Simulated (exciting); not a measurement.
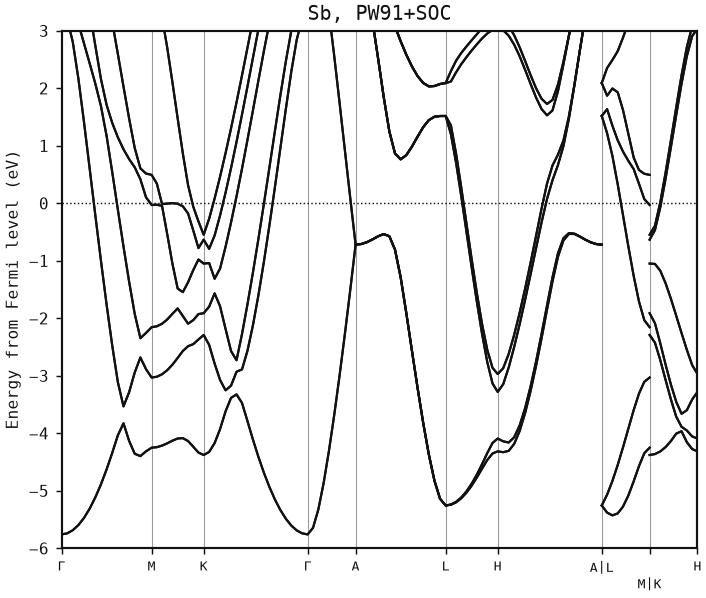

Band structure. Energies are counted from the Fermi level.

Which Bravais lattice do the labels of the path belong to?

Answer. A hexagonal (primitive) lattice: the path Γ–M–K–Γ–A–L–H–A|L–M|K–H runs through the special points of its Brillouin zone.

The exciting input:

```xml
<input>
  <title>Sb</title>
  <structure speciespath="./" tshift="false">
    <crystal scale="6.3391475473">
      <basevect>1.000000000005 0.000000000000 0.000000000000</basevect>
      <basevect>-0.500000000003 0.866025403781 0.000000000000</basevect>
      <basevect>0.000000000000 0.000000000000 1.630677533387</basevect>
    </crystal>
    <species speciesfile="Sb.xml" rmt="2.3">
      <atom coord="0.666666666700 0.333333333300 0.750000000000"/>
      <atom coord="0.333333333300 0.666666666700 0.250000000000"/>
    </species>
  </structure>
  <groundstate do="fromscratch" ngridk="7 7 3" rgkmax="8" gmaxvr="14" lmaxapw="10" lmaxmat="10" lmaxvr="8" stype="Gaussian" swidth="0.00183747" nempty="46" ValenceRelativity="iora*" epsengy="1e-05" epspot="1e-05" maxscl="60" outputlevel="normal">
    <libxc exchange="XC_GGA_X_PW91" correlation="XC_GGA_C_PW91"/>
    <spin spinorb="true"/>
  </groundstate>
  <properties>
    <bandstructure>
      <plot1d>
        <path steps="120">
          <point coord="0 0 0" label="G"/>
          <point coord="0.5 0 0" label="M"/>
          <point coord="0.3333333333 0.3333333333 0" label="K"/>
          <point coord="0 0 0" label="G"/>
          <point coord="0 0 0.5" label="A"/>
          <point coord="0.5 0 0.5" label="L"/>
          <point coord="0.3333333333 0.3333333333 0.5" label="H"/>
          <point coord="0 0 0.5" label="A" breakafter="true"/>
          <point coord="0.5 0 0.5" label="L"/>
          <point coord="0.5 0 0" label="M" breakafter="true"/>
          <point coord="0.3333333333 0.3333333333 0" label="K"/>
          <point coord="0.3333333333 0.3333333333 0.5" label="H"/>
        </path>
      </plot1d>
    </bandstructure>
    <dos nwdos="300" winddos="-0.6 0.5" inttype="tetra" ngrdos="100" nsmdos="2"/>
    <chargedensityplot>
      <plot3d>
        <box grid="17 17 28">
          <origin coord="0 0 0"/>
          <point coord="1 0 0"/>
          <point coord="0 1 0"/>
          <point coord="0 0 1"/>
        </box>
      </plot3d>
    </chargedensityplot>
    <elfplot>
      <plot3d>
        <box grid="17 17 28">
          <origin coord="0 0 0"/>
          <point coord="1 0 0"/>
          <point coord="0 1 0"/>
          <point coord="0 0 1"/>
        </box>
      </plot3d>
    </elfplot>
    <exccplot>
      <plot3d>
        <box grid="17 17 28">
          <origin coord="0 0 0"/>
          <point coord="1 0 0"/>
          <point coord="0 1 0"/>
          <point coord="0 0 1"/>
        </box>
      </plot3d>
    </exccplot>
    <DFTD2/>
  </properties>
</input>
```

System: hcp Sb, space group P6_3/mmc, 2 atoms in the cell.

exciting sodium; PW91 with D2 dispersion, all-electron LAPW+lo, shipped species files, valence relativity iora*, spin-orbit coupling, no magnetisation, 7×7×3 k mesh, Gaussian smearing of 0.05 eV.

Metal, semiconductor or insulator?

Answer. A metal: bands cross the Fermi level along this path.

The k mesh is coarse (spacing up to 0.38 Å⁻¹), so the values aren't converged. This isn't the form of Sb at room conditions, which is rhombohedral. Bands are joined in order of energy, so crossings between the computed points show as kinks or gaps.

Run time: the PW91+D2 band structure with spin-orbit coupling behind this (2 atoms in its input) took 4.6 min on one thread of Arm Neoverse V2. Launch command: `OMP_NUM_THREADS=1 exciting_smp`. The host was shared, so the time is rough.
